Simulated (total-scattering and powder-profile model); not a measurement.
# Reading crystallite size from peak widths: Li₄Mn₅O₁₂

Li₄Mn₅O₁₂, monoclinic, space group C2/c (No. 15), with a = 8.092 Å, b = 8.083 Å, c = 12.780 Å and β = 108.0° (computed by DFT). The lines were simulated for Mo Kα₁ and Kα₂ radiation with everything equal but the crystallites: large ones, ones of 50 nm and 30 nm, and ones with a microstrain of 0.4 %. The left panel shows the shape that the simulation gives one line, without its neighbours; the right one shows the widths of all lines. All widths are those of the Kα₁ line alone; the Kα₂ line beside it widens the peak that is measured.

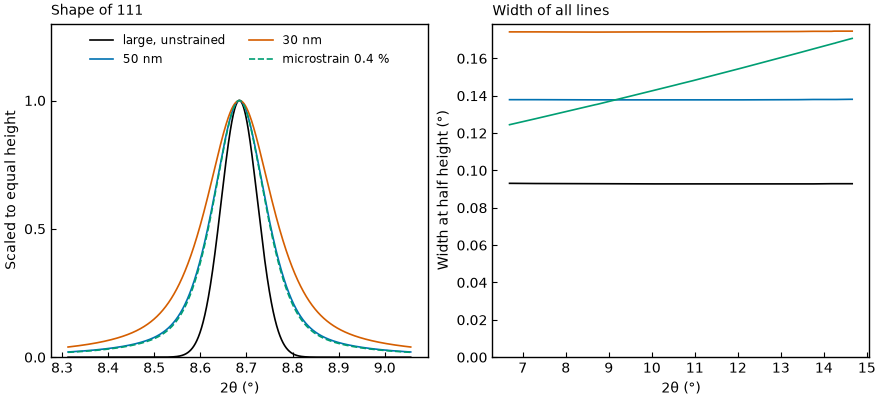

(111) at 8.7° is 0.093° wide for large, unstrained crystallites, which is the instrument's share, and 0.174° for crystallites of 30 nm. Scherrer's formula D = 0.9λ/(β cos θ), with the difference of 0.081° as β, gives 45 nm against the 30 nm put in; the two widths don't simply add, since the instrument's part is Gaussian and that of the size Lorentzian. Microstrain, a spread of the lattice constants, broadens lines by 4ε tan θ and so acts most at high angles (0.124° to 0.171° wide over this range at 0.4 %), while the size broadens them by 1/cos θ, nearly evenly at low angles. That difference tells the two apart. The structure is taken as given: this run doesn't tell whether it is the form that the compound takes at room conditions.
